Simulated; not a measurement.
# Rb2PdC2: a relaxation

Aim: relax the cell and atoms of Rb2PdC2.

Method: DFT PBE, scalar-relativistic, plane waves, PAW.

### 1 The structure to begin with

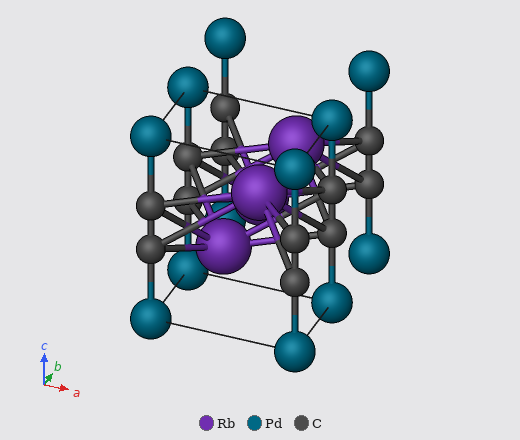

Start, viewed slightly off an axis; rubidium purple, palladium blue, carbon dark grey. 1×2×1 cells are drawn. Atoms on the faces are drawn again on the opposite ones.

As a file:

```cif
data_structure
_symmetry_space_group_name_H-M 'P-3m1'
_symmetry_Int_Tables_number 164
_cell_length_a 5.3581
_cell_length_b 5.3581
_cell_length_c 5.2888
_cell_angle_alpha 90.000
_cell_angle_beta 90.000
_cell_angle_gamma 120.000
_cell_volume 131.50
loop_
_atom_site_label
_atom_site_type_symbol
_atom_site_symmetry_multiplicity
_atom_site_Wyckoff_symbol
_atom_site_fract_x
_atom_site_fract_y
_atom_site_fract_z
_atom_site_occupancy
Rb1 Rb 2 d 0.33333 0.66667 0.27750 1
Pd1 Pd 1 a 0.00000 0.00000 0.00000 1
C1 C 2 c 0.00000 0.00000 0.38090 1
```

Source of the structure: the Crystallography Open Database.

### 2 A first look at the start

The input, input.yaml:

```yaml
crystal:
  lattice:
    - [5.35809969, 0.0, 0.0]
    - [-2.679049845, 4.6402504475, 0.0]
    - [0.0, 0.0, 5.2888]
  atoms:
    - { symbol: Rb, position: [0.3333333333, 0.6666666667, 0.2775] }
    - { symbol: Rb, position: [0.6666666667, 0.3333333333, 0.7225] }
    - { symbol: Pd, position: [0.0, 0.0, 0.0] }
    - { symbol: C, position: [0.0, 0.0, 0.3809] }
    - { symbol: C, position: [0.0, 0.0, 0.6191] }
basis:
  ecutwfc: 420
kpoints:
  mp_grid: { grid: [6, 6, 4] }
hamiltonian:
  xc: pbe
scf:
  occupations: { method: gaussian, width: 0.1 }
output:
  forces: true
  stress: true
  eigenvalues: true
```

Command:

```console
$ dft run input.yaml --threads 4 --pin off --max-ram 9216MiB --backend cpu --events-out ev --progress --plain --runs-dir out
```

Log, cut to the lines that bear on the results:

```text
Warning: RAYON_NUM_THREADS=4 ignored (pool sized by the plan → 4); use --threads N
[...]
Pseudopotentials: kind: paw
Pseudopotential: Rb, paw, valence charge 9, recommended cutoff 420 eV (normal), Rb.paw
Pseudopotential: Pd, paw, valence charge 18, recommended cutoff 420 eV (normal), Pd.paw
Pseudopotential: C, paw, valence charge 4, recommended cutoff 420 eV (normal), C.paw
Functional definition: PBE
[...]
Crystal: 5 atoms, lattice volume = 131.495 Å³
Basis set: ecut = 420 eV, 2567 PW (Γ), exchange–correlation on 72×72×72 points (8 copies of the dense FFT grid, shifted against one another)
Bands: 27, of which v1, the nominal top of the filled ones, is band 22 counted from 1 (21 counted from 0)
Symmetry: 12 space group operations
Space group: P-3m1 (ITA 164), of the structure as read, at distance tolerance 5.1e-5 Å
k-points: 24 of 144
[...]
SCF iter   1: F=—  HF=-14009.272831 eV  |F-HF|=—  |Δ(HF+E_count)|=         —  Δρ=1.33e-3  dr2=1.32e-3  ethr=1.77e-3  ⟨swp⟩=6.3  Hψ=3013  notcnv=0
[...]
SCF iter   7: F=-14009.276457 eV  HF=-14009.276457 eV  |F-HF|=3.51e-8  |Δ(HF+E_count)|=   3.12e-7  Δρ=4.66e-6  dr2=4.45e-8  ethr=2.27e-10  ⟨swp⟩=7.0  Hψ=2969  notcnv=0
[...]
SCF converged after 7 iterations
Free energy (F): -14009.276457 eV
[...]
E sigma→0 (E₀):  -14009.276457 eV
Fermi energy:    6.264112 eV
[...]
--- Forces (eV/Å), atoms counted from 1 ---
  atom   1  Rb     0.00000000     0.00000000     0.01282427
  atom   2  Rb     0.00000000    -0.00000000    -0.01282427
  atom   3  Pd    -0.00000000     0.00000000     0.00000000
  atom   4  C     -0.00000000     0.00000000    -0.68556507
  atom   5  C      0.00000000    -0.00000000     0.68556507
[...]
--- Stress (GPa, compression-positive) ---
        0.968970      -0.000000       0.000000
       -0.000000       0.968970       0.000000
        0.000000       0.000000       1.430674
  P = ⅓ Tr σ = 1.1229 GPa (11.229 kbar)
--- Band table (eV; the first three rows and the last of 24) ---
  k-point 0: bands = ["-77.5857", "-43.6138", "-43.1906", "-43.1906", "-21.4106", "-21.3342", "-7.6216", "-5.7324", "-5.6006", "-5.6006", "-5.3906", "-5.3644", "-5.3644", "0.5205", "0.8304", "3.1000", "3.1000", "3.6403", "3.6403", "4.1011", "4.3649", "4.3649", "9.2280", "9.2552", [...]
[...]
```

Wall time 1 s (4 threads of Arm Neoverse V2, shared host); peak memory 0.44 GiB.

The probe gives pressure 1.1 GPa, largest force 0.69 eV/Å, gap on this mesh 1.62 eV. Stress or forces are large, so a loose relaxation on a coarse mesh comes first.

### 3 A loose first relaxation

input.yaml, as its differences from that of step 2:

```diff
@@ -23 +23,6 @@
   eigenvalues: true
+relax:
+  adjacent_minimum: "off"
+  f_tol: 0.05
+  max_steps: 80
+  cell: { stress_tol: 0.5 }
```

Command:

```console
$ dft run input.yaml --threads 4 --pin off --max-ram 9216MiB --backend cpu --events-out ev --progress --plain --runs-dir out
```

Log:

```text
Warning: RAYON_NUM_THREADS=4 ignored (pool sized by the plan → 4); use --threads N
Engine: dft, aarch64-unknown-linux-gnu
[... 5 set-up lines as earlier in the session ...]
  parameter kappa = 0.804
  parameter beta = 0.06672455060314922
  exchange = pbe_x(kappa = kappa, mu = beta*pi^2/3)
  correlation = pbe_c(beta = beta)
Crystal: 5 atoms, lattice volume = 131.495 Å³
Basis set: ecut = 420 eV, 2567 PW (Γ), exchange–correlation on 72×72×72 points (8 copies of the dense FFT grid, shifted against one another)
Bands: 27, of which v1, the nominal top of the filled ones, is band 22 counted from 1 (21 counted from 0)
[... 2 set-up lines as earlier in the session ...]
k-points: 24 of 144
Non-local potential: Rb, projectors of the file, l = 0: 3, l = 1: 2, l = 2: 2
Non-local potential: Pd, projectors of the file, l = 0: 2, l = 1: 2, l = 2: 2, l = 3: 1
Non-local potential: C, projectors of the file, l = 0: 2, l = 1: 2, l = 2: 1
PAW form: soft (Blöchl's): semilocal exchange-correlation on the pseudo side does not see the compensation charge
PAW one-centre angular grid: Rb, 110 points (default); XC on 64 Gauss nodes
PAW one-centre angular grid: Pd, 590 points (default); XC on 64 Gauss nodes
PAW one-centre angular grid: C, 110 points (default); XC on 64 Gauss nodes
Initial density: superposition of atomic densities (neutral atoms: chi_scale 0, normalization atom), corrected by the library's trained network
Initial wavefunctions: pseudopotential atomic-orbital guess
Functional: x = pbe(κ = 0.804, μ = 0.2195149727645171), c = pbe(β = 0.06672455060314922)
SCF iter   1: F=—  HF=-14009.272831 eV  |F-HF|=—  |Δ(HF+E_count)|=         —  Δρ=1.33e-3  dr2=1.32e-3  ethr=1.77e-3  ⟨swp⟩=6.3  Hψ=3013  notcnv=0
preconditioner: auto → Resta (q_TF=auto, 2.273 Å⁻¹)  ε∞=4.3  [insulator: Δε(μ)=1.598 eV  Ē_g=10.132 eV  σ=0.100 eV  W_gap=1.00  n_scr=20 (ndim 8)  ℏωp=18.3 eV  f_vac=0.123  D(μ)=0.00/eV (n_scr^D=0)  ε∞_Penn≈4.3]
SCF iter   2: F=—  HF=-14009.275776 eV  |F-HF|=—  |Δ(HF+E_count)|=   2.94e-3  Δρ=5.92e-4  dr2=2.39e-4  ethr=3.01e-6  ⟨swp⟩=3.0  Hψ=1521  notcnv=0
SCF iter   3: F=—  HF=-14009.276375 eV  |F-HF|=—  |Δ(HF+E_count)|=   5.99e-4  Δρ=2.89e-4  dr2=1.05e-4  ethr=5.43e-7  ⟨swp⟩=2.0  Hψ=1104  notcnv=0
SCF iter   4: F=—  HF=-14009.276557 eV  |F-HF|=—  |Δ(HF+E_count)|=   1.82e-4  Δρ=9.76e-5  dr2=1.21e-5  ethr=2.39e-7  ⟨swp⟩=2.0  Hψ=945  notcnv=0
SCF iter   5: F=—  HF=-14009.276455 eV  |F-HF|=—  |Δ(HF+E_count)|=   1.02e-4  Δρ=2.42e-5  dr2=2.17e-6  ethr=2.75e-8  ⟨swp⟩=2.0  Hψ=840  notcnv=0
SCF iter   6: F=—  HF=-14009.276456 eV  |F-HF|=—  |Δ(HF+E_count)|=   1.06e-6  Δρ=1.18e-5  dr2=3.24e-7  ethr=4.93e-9  ⟨swp⟩=2.0  Hψ=814  notcnv=0
SCF iter   7: F=-14009.276457 eV  HF=-14009.276457 eV  |F-HF|=3.53e-8  |Δ(HF+E_count)|=   3.12e-7  Δρ=4.66e-6  dr2=4.44e-8  ethr=2.27e-10  ⟨swp⟩=9.2  Hψ=3345  notcnv=0
SCF 1 converged in 7 iterations: F = -14009.276457 eV  dr2 = 4.44e-8
relax step   1: F+E_penalty+E_count = -14009.27645657 eV  Δ(F+E_penalty+E_count) = +0.000e0 eV  max|allowed force component| = 6.856e-1 eV/Å  Δτ_max = 0.0000 Å  P = +1.123 GPa  Ω = 131.495 Å³  (7 SCF iters, dr2 threshold 1.00e-7 eV, accepted)
Crystal: 5 atoms, lattice volume = 135.324 Å³
Basis set: ecut = 420 eV, 2627 PW (Γ), exchange–correlation on 72×72×72 points (8 copies of the dense FFT grid, shifted against one another)
Initial density: handed on by an earlier stage of this run
Initial wavefunctions: those handed on with the density
iter 1 solved again at ethr=8.57e-5 eV; its pass at ethr=3.10e-3 eV (dr2=3.77e-2 eV) is discarded
SCF iter   1: F=—  HF=-14009.299441 eV  |F-HF|=—  |Δ(HF+E_count)|=         —  Δρ=3.97e-3  dr2=3.80e-2  ethr=8.57e-5  ⟨swp⟩=1.0  Hψ=3814  notcnv=0
preconditioner: auto → Resta (q_TF=auto, 2.262 Å⁻¹)  ε∞=4.2  [insulator: Δε(μ)=1.616 eV  Ē_g=10.094 eV  σ=0.100 eV  W_gap=1.00  n_scr=20 (ndim 8)  ℏωp=18.1 eV  f_vac=0.129  D(μ)=0.00/eV (n_scr^D=0)  ε∞_Penn≈4.2]
SCF iter   2: F=—  HF=-14009.292877 eV  |F-HF|=—  |Δ(HF+E_count)|=   6.56e-3  Δρ=2.62e-3  dr2=8.14e-3  ethr=8.57e-5  ⟨swp⟩=2.0  Hψ=909  notcnv=0
SCF iter   3: F=—  HF=-14009.291436 eV  |F-HF|=—  |Δ(HF+E_count)|=   1.44e-3  Δρ=6.11e-4  dr2=6.13e-4  ethr=1.85e-5  ⟨swp⟩=2.0  Hψ=936  notcnv=0
SCF iter   4: F=—  HF=-14009.291320 eV  |F-HF|=—  |Δ(HF+E_count)|=   1.17e-4  Δρ=2.31e-4  dr2=5.65e-5  ethr=1.39e-6  ⟨swp⟩=2.0  Hψ=899  notcnv=0
SCF iter   5: F=—  HF=-14009.291224 eV  |F-HF|=—  |Δ(HF+E_count)|=   9.61e-5  Δρ=4.05e-5  dr2=3.76e-6  ethr=1.28e-7  ⟨swp⟩=2.2  Hψ=1046  notcnv=0
SCF iter   6: F=—  HF=-14009.291231 eV  |F-HF|=—  |Δ(HF+E_count)|=   7.02e-6  Δρ=2.01e-5  dr2=6.88e-7  ethr=1.14e-9  ⟨swp⟩=9.4  Hψ=3523  notcnv=0
SCF iter   7: F=-14009.291231 eV  HF=-14009.291231 eV  |F-HF|=5.71e-8  |Δ(HF+E_count)|=   4.29e-7  Δρ=4.61e-6  dr2=4.91e-8  ethr=1.14e-9  ⟨swp⟩=6.9  Hψ=2562  notcnv=0
SCF 2 converged in 7 iterations: F = -14009.291231 eV  dr2 = 4.91e-8
relax step   2: F+E_penalty+E_count = -14009.29123103 eV  Δ(F+E_penalty+E_count) = -1.477e-2 eV  max|allowed force component| = 2.104e-1 eV/Å  Δτ_max = 0.0068 Å  P = +0.203 GPa  Ω = 135.324 Å³  energy of the carried Pulay correction = -2.072e-3 eV  (7 SCF iters, dr2 threshold 5.00e-7 eV, accepted)
Crystal: 5 atoms, lattice volume = 136.439 Å³
Basis set: ecut = 420 eV, 2651 PW (Γ), exchange–correlation on 72×72×72 points (8 copies of the dense FFT grid, shifted against one another)
iter 1 solved again at ethr=6.11e-6 eV; its pass at ethr=3.10e-3 eV (dr2=2.69e-3 eV) is discarded
SCF iter   1: F=—  HF=-14009.292594 eV  |F-HF|=—  |Δ(HF+E_count)|=         —  Δρ=1.11e-3  dr2=3.00e-3  ethr=6.11e-6  ⟨swp⟩=2.2  Hψ=3325  notcnv=0
preconditioner: auto → Resta (q_TF=auto, 2.259 Å⁻¹)  ε∞=4.2  [insulator: Δε(μ)=1.554 eV  Ē_g=10.071 eV  σ=0.100 eV  W_gap=1.00  n_scr=20 (ndim 8)  ℏωp=18.0 eV  f_vac=0.130  D(μ)=0.00/eV (n_scr^D=0)  ε∞_Penn≈4.2]
SCF iter   2: F=—  HF=-14009.292062 eV  |F-HF|=—  |Δ(HF+E_count)|=   5.32e-4  Δρ=7.33e-4  dr2=6.32e-4  ethr=6.11e-6  ⟨swp⟩=2.0  Hψ=864  notcnv=0
SCF iter   3: F=—  HF=-14009.291947 eV  |F-HF|=—  |Δ(HF+E_count)|=   1.14e-4  Δρ=1.77e-4  dr2=5.67e-5  ethr=1.44e-6  ⟨swp⟩=2.0  Hψ=1140  notcnv=0
SCF iter   4: F=—  HF=-14009.291835 eV  |F-HF|=—  |Δ(HF+E_count)|=   1.12e-4  Δρ=6.61e-5  dr2=4.80e-6  ethr=1.29e-7  ⟨swp⟩=2.0  Hψ=885  notcnv=0
SCF iter   5: F=-14009.291837 eV  HF=-14009.291836 eV  |F-HF|=5.70e-7  |Δ(HF+E_count)|=   1.17e-6  Δρ=1.25e-5  dr2=3.14e-7  ethr=1.14e-9  ⟨swp⟩=5.3  Hψ=3549  notcnv=0
SCF 3 converged in 5 iterations: F = -14009.291837 eV  dr2 = 3.14e-7
relax step   3: F+E_penalty+E_count = -14009.29183690 eV  Δ(F+E_penalty+E_count) = -6.059e-4 eV  max|allowed force component| = 1.994e-2 eV/Å  Δτ_max = 0.0016 Å  P = -0.010 GPa  Ω = 136.439 Å³  energy of the carried Pulay correction = -2.665e-3 eV  (5 SCF iters, dr2 threshold 5.00e-7 eV, accepted)
Basis set: ecut = 420 eV, 2651 PW (Γ), exchange–correlation on 80×80×72 points (8 copies of the dense FFT grid, shifted against one another)
Initial wavefunctions: pseudopotential atomic-orbital guess (no wavefunctions were taken with the density)
iter 1 solved again at ethr=1.60e-7 eV; its pass at ethr=3.10e-3 eV (dr2=7.04e-5 eV) is discarded
SCF iter   1: F=—  HF=-14009.294205 eV  |F-HF|=—  |Δ(HF+E_count)|=         —  Δρ=1.47e-4  dr2=2.95e-6  ethr=1.60e-7  ⟨swp⟩=4.6  Hψ=5218  notcnv=0
preconditioner: auto → Resta (q_TF=auto, 2.259 Å⁻¹)  ε∞=4.2  [insulator: Δε(μ)=1.544 eV  Ē_g=10.070 eV  σ=0.100 eV  W_gap=1.00  n_scr=20 (ndim 8)  ℏωp=18.0 eV  f_vac=0.130  D(μ)=0.00/eV (n_scr^D=0)  ε∞_Penn≈4.2]
SCF iter   2: F=—  HF=-14009.294822 eV  |F-HF|=—  |Δ(HF+E_count)|=   6.16e-4  Δρ=7.49e-5  dr2=6.91e-7  ethr=6.71e-9  ⟨swp⟩=2.0  Hψ=1031  notcnv=0
SCF iter   3: F=—  HF=-14009.295048 eV  |F-HF|=—  |Δ(HF+E_count)|=   2.26e-4  Δρ=1.45e-5  dr2=8.26e-8  ethr=1.57e-9  ⟨swp⟩=2.0  Hψ=1029  notcnv=0
SCF iter   4: F=—  HF=-14009.295055 eV  |F-HF|=—  |Δ(HF+E_count)|=   6.55e-6  Δρ=2.41e-6  dr2=1.49e-8  ethr=1.88e-10  ⟨swp⟩=2.0  Hψ=1031  notcnv=0
SCF iter   5: F=—  HF=-14009.295055 eV  |F-HF|=—  |Δ(HF+E_count)|=   1.21e-7  Δρ=2.26e-6  dr2=1.05e-8  ethr=1.14e-11  ⟨swp⟩=7.1  Hψ=3127  notcnv=0
SCF iter   6: F=-14009.295055 eV  HF=-14009.295055 eV  |F-HF|=1.58e-9  |Δ(HF+E_count)|=  1.66e-10  Δρ=6.69e-7  dr2=7.83e-10  ethr=1.14e-11  ⟨swp⟩=3.0  Hψ=2326  notcnv=0
SCF 4 converged in 6 iterations: F = -14009.295055 eV  dr2 = 7.83e-10
relax step   4: F+E_penalty+E_count = -14009.29505463 eV  Δ(F+E_penalty+E_count) = -3.218e-3 eV  max|allowed force component| = 1.800e-2 eV/Å  Δτ_max = 0.0000 Å  P = +0.017 GPa  Ω = 136.439 Å³  stress off target by 5.12e-2 GPa  SCF on the basis re-selected at this cell (its energy is not comparable with the rows above)  (6 SCF iters)
basis re-selected at this cell: Δ(F+E_penalty+E_count) = -3.218e-3 eV, ΔP = +0.028 GPa vs the last step (what re-selecting the basis moved, of the pressure what is left beyond the Pulay correction that the steps carried, after the strain that the cell walked since its last selection, with what the two solves' SCF thresholds leave and, on support functions, any second-order correction that the steps lacked; it is no measure of the basis error at this ecutwfc). The dense FFT grid was sized anew with the basis: this SCF ran on 40×40×36 points, the steps before it on 36×36×36, so part of this shift can come from that change (see relax.cell in the input reference). This SCF's stress stands 5.12e-2 GPa from its target on what of the cell is left free (relax.cell.stress_tol is 5.00e-1 GPa) and its largest allowed force component is 1.80e-2 eV/Å (relax.f_tol is 5.00e-2 eV/Å): within both
SCF converged after 6 iterations
Free energy (F): -14009.295055 eV
Harris-Foulkes:  -14009.295055 eV  (|F-HF|=1.58e-9)
Internal energy: -14009.295055 eV  (E = F + TS)
E sigma→0 (E₀):  -14009.295055 eV
Fermi energy:    5.972965 eV
--- Per-component energies (eV) ---
  E_band       = -536.456546
  E_kinetic    = 1074.248250
  E_local      = -5036.180614  (includes V_loc(G=0)·N_el)
  E_nonlocal   = 617.971756
  E_hartree    = 1913.625633
  E_xc         = -525.191989
  E_vxc        = -603.158660  (∫ρ·V_xc dr)
  E_paw        = -9184.179212  (= ΣΔE_a)
  E_vpaw       = -416.587793  (= ΣTr[D̂ρ^β])
  E_aug_tail   = 0.000201  (compensation charges beyond the density's cutoff)
  E_ewald      = -2869.589080
  E_smearing   = -0.000000  (= −TS)
  E_closure    = 0.000000  (closes the sum)
  Σ components = -14009.295055   (vs F -14009.295055, Δ=0.00e0)
--- Forces (eV/Å), atoms counted from 1 ---
  atom   1  Rb     0.00000000     0.00000000     0.00101509
  atom   2  Rb     0.00000000    -0.00000000    -0.00101509
  atom   3  Pd     0.00000000     0.00000000     0.00000000
  atom   4  C      0.00000000     0.00000000    -0.01799616
  atom   5  C     -0.00000000    -0.00000000     0.01799616
  max |Σ_I F_I| component: 6.94e-18 eV/Å
--- Stress (GPa, compression-positive) ---
        0.051168       0.000000      -0.000000
        0.000000       0.051168       0.000000
       -0.000000       0.000000      -0.050377
  P = ⅓ Tr σ = 0.0173 GPa (0.173 kbar)
--- Band table (eV; the first three rows and the last of 24) ---
  k-point 0: bands = ["-77.8664", "-43.8999", "-43.4659", "-43.4659", "-21.7965", "-21.7297", "-7.8220", "-6.0961", "-5.9720", "-5.9720", "-5.7938", "-5.7502", "-5.7502", "0.2551", "0.5474", "2.8668", "2.8668", "3.3710", "3.3710", "3.8223", "4.1012", "4.1012", "8.7702", "8.8984", "10.1701", "10.1701", "10.2581"]
  k-point 1: bands = ["-77.8664", "-43.9000", "-43.4659", "-43.4659", "-21.7892", "-21.7364", "-7.7682", "-6.0666", "-5.9444", "-5.9444", "-5.8541", "-5.7762", "-5.7762", "-1.0610", "2.1882", "2.2670", "2.2670", "3.9469", "4.0930", "4.0930", "4.3484", "4.3484", "8.5325", "8.5325", "8.6968", "9.4571", "10.8490"]
  k-point 2: bands = ["-77.8664", "-43.9000", "-43.4659", "-43.4659", "-21.7793", "-21.7457", "-7.7119", "-5.9783", "-5.9721", "-5.9023", "-5.9023", "-5.8165", "-5.8165", "-1.6239", "1.9902", "1.9902", "3.1912", "4.0243", "4.0915", "4.0915", "5.1939", "5.1939", "7.5366", "7.5366", "8.7784", "9.5510", "10.8197"]
  k-point 23: bands = ["-77.8664", "-43.9000", "-43.4659", "-43.4659", "-21.7610", "-21.7610", "-7.7973", "-6.1512", "-6.1512", "-5.8405", "-5.7838", "-5.7270", "-5.7270", "-1.5186", "2.0055", "2.0055", "3.3651", "4.1002", "4.1002", "4.4534", "5.1636", "5.1636", "7.2102", "7.2102", "9.7677", "9.7677", "10.3717"]
--- Relaxed structure (3 steps of the walk, 3 accepted, 1 SCFs on fresh bases) ---
  F+E_penalty+E_count = -14009.29505463 eV   max|allowed force component| = 1.800e-2 eV/Å   (the final SCF, on the basis selected at the relaxed cell)
  cell:  # Å, volume = 136.4395 Å³
    - [5.453504993689047, 2.7057451801460627e-33, 3.850931315247563e-18]
    - [-2.7267524968445236, 4.722873864200009, -1.9254656576237833e-18]
    - [3.801124786498699e-18, -1.8695250472622325e-33, 5.297341098410324]
  atoms:
    - { symbol: Rb, position: [0.33333333333333337, 0.6666666666666669, 0.2786065413793385] }
    - { symbol: Rb, position: [0.6666666666666667, 0.33333333333333337, 0.7213934586206618] }
    - { symbol: Pd, position: [3.447808083179053e-35, 2.2827678837421796e-35, -1.6399972356459003e-20] }
    - { symbol: C, position: [-2.9608428440584617e-20, -2.711651546748285e-34, 0.38008944959554436] }
    - { symbol: C, position: [2.960842844058471e-20, 2.8569185938955134e-34, 0.6199105504044558] }
```

Run time: 4.8 s. Hardware: 4 threads of Arm Neoverse V2, shared host; peak memory 0.47 GiB.

The steps of the relaxation:

| step | energy from step 1 (eV/cell) | largest force component (eV/Å) | pressure (GPa) | volume (Å³) |
| --- | --- | --- | --- | --- |
| 1 | 0.0000 | 0.6856 | 1.12 | 131.50 |
| 2 | -0.0148 | 0.2104 | 0.20 | 135.32 |
| 3 | -0.0154 | 0.0199 | -0.01 | 136.44 |
| 4 | -0.0186 | 0.0180 | 0.02 | 136.44 |

Step 1 is the start. Step 4 repeats the geometry before it on a plane-wave basis chosen anew for that cell, so its energy need not be comparable with the rows above.

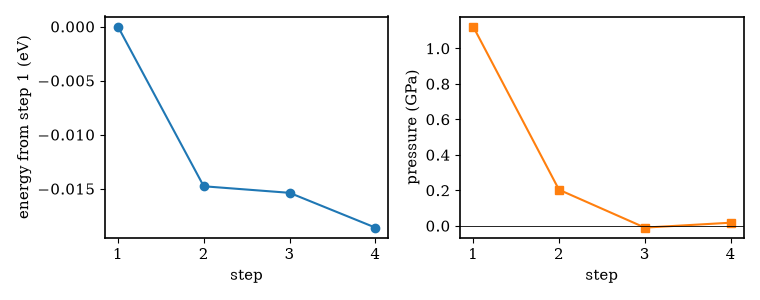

Energy and pressure along the relaxation.

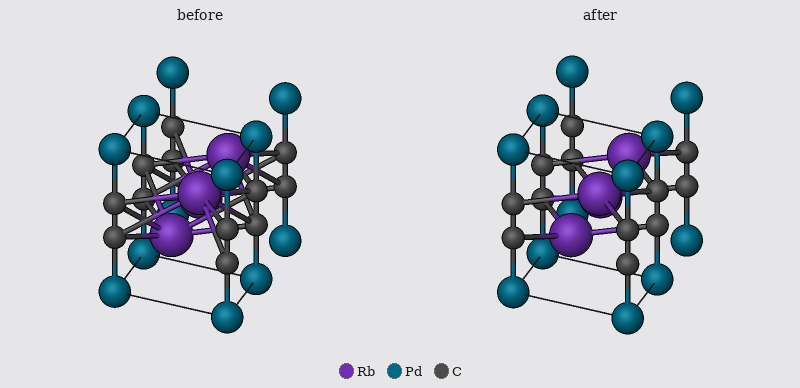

The structure before (left) and after (right) the relaxation, drawn at the same scale.

|  | before | after | change |
| --- | --- | --- | --- |
| a (Å) | 5.358 | 5.454 | +1.8 % |
| b (Å) | 5.358 | 5.454 | +1.8 % |
| c (Å) | 5.289 | 5.297 | +0.2 % |
| volume (Å³/atom) | 26.30 | 27.29 | +3.8 % |
| shortest distance (Å) | 1.260 | 1.270 | +0.8 % |
| space group (0.01 Å) | P-3m1 | P-3m1 | same |

Forces and stress were held to the start's 12 operations: a distortion of lower symmetry was not tested.

(Part 1 of 2 ends here.)
